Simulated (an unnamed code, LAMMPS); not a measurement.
# Gap against volume in glassy 83GeO2-8Al2O3-8SrO (mol %) (111 atoms)

Density of this cell: 3.90 g/cm³. The cell holds 111 atoms: 30 Ge, 6 Al, 3 Sr and 72 O. Cell: a = 11.555 Å, b = 11.909 Å, c = 11.640 Å, α = 91.6°, β = 89.7°, γ = 91.5°. The starting structure: 111 atoms (30 Ge, 6 Al, 3 Sr, 72 O) placed at random at 3.7 g/cm³, melted at 4000 K for 10 ps at fixed volume with the Morse and Coulomb pair potential with partial charges (Pedone, Malavasi, Menziani, Cormack and Segre, J. Phys. Chem. B 110, 11780 (2006)). Quenched from 4000 K to 300 K at 10 K/ps and fixed volume, held 10 ps at zero pressure.

Calculated with the unnamed code: Kohn-Sham DFT, PBE, PAW (set soft_1), plane waves; cutoff 420 eV, Γ point, gaussian smearing of 0.025 eV. The relaxed cell was scaled evenly and the atoms were relaxed at each volume. The gap is that between the highest filled and the lowest empty Kohn-Sham level on the run's k-points.

| volume (Å³/atom) | gap (eV) |
| --- | --- |
| 12.978 | 2.486 |
| 13.555 | 2.307 |
| 13.988 | 2.264 |
| 14.420 | 2.186 |
| 14.853 | ? |
| 15.286 | 1.997 |

**Question.** Fit a straight line in ln V to the rows given and interpolate to the withheld row.

**Working.**

A volume deformation potential makes the spacing linear in u = ln(V/V0), with V0 = 14.420 Å³ the relaxed volume; v is the spacing.

```
u = ln(V/V0)  v (eV)
   -0.105360  2.4865
  -0.0618761  2.3071
  -0.0304582  2.2639
           0  2.1855
   0.0582694   1.997
```

With n = 5: mean u = -0.0278851, mean v = 2.24800, Σ(u − ū)² = 0.015365, Σ(u − ū)(v − v̄) = -0.043895. Slope b = -0.043895 / 0.015365 = -2.8569; intercept a = v̄ − b ū = 2.1683.

At the withheld volume u = 0.02956, and v = a + b u.

Prediction at 14.853: 2.084 eV. The run gave 2.088 eV, so the fit is low by 0.0043 eV (0.21 % of the value).

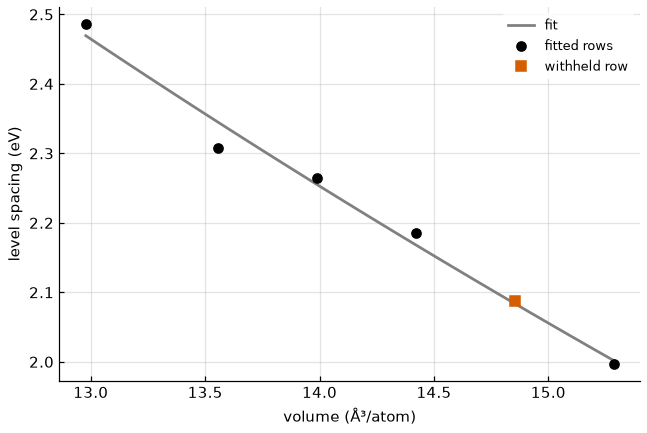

The fit, the rows that it rests on and the withheld row.

The slope, -2.86 eV, says that the spacing narrows on expansion. Among the rows given, the largest miss of the fit is at 13.555, by 0.038 eV (7.8 % of the range of the table).

Limits: The table spans 16 % in volume, wide for a linear law. Semilocal functionals tend to put gaps under measured ones. Only the Γ point is sampled. Atoms move by up to 0.6 Å in these relaxations, so the structure changes along the series. Defect or tail levels can set the spacing of a disordered cell.

Measured cost of this study's runs, whether or not they are used above (unnamed code, PBE, SrAl2Ge10O24, 111 atoms, k-mesh 1×1×1, cutoff 420 eV), all on 4 threads of Arm Neoverse V2, shared host:

| run | runs | wall time |
| --- | --- | --- |
| SCF and DOS | 1 | 47 s |
| relaxation of atoms | 5 | 3.5 to 6.3 min each |

[Logs are printed without paths, hosts, clocks, repeated set-up lines and the standing remarks that a program may print on its own settings, such as how far it seeks lower states.]

[Hosts, paths, dates, database ids (printed as entryN), source tags and the programs' standing remarks are cut or masked in the printed files.]
